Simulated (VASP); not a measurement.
# Electronic density of states of AlN

AlN, cubic, space group F4̄3m (No. 216), with a = 4.363 Å. An r²SCAN+rVV10 calculation by VASP (15 × 15 × 15 k-points). The cell was relaxed with r²SCAN+rVV10. Zero is the top of the valence band.

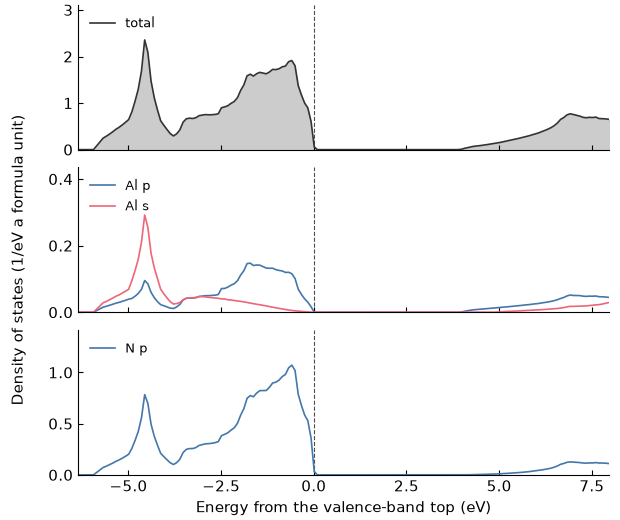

A gap of 3.96 eV parts the filled from the empty states on this mesh. A run along a band path gives 3.89 eV. From about −5.9 eV up to zero the filled states follow one another without a break and hold 6 electrons a formula unit; taken together they are mainly N p (about 45 %). The run's other 2 electrons a formula unit lie deeper. Gaps from r²SCAN tend to fall short of measured ones. The curves by orbital and the shares of the total count only what lies inside spheres round the atoms; the rest lies between them. AlN normally takes another structure (P6₃mc).

The run (VASP, SCF and DOS, r2SCAN+rVV10, AlN, 2 atoms, k-mesh 15×15×15, cutoff 520 eV) took 68 s on 2 MPI ranks of Intel Xeon Platinum 8259CL at 2.50GHz (Skylake/Cascade Lake), shared host.
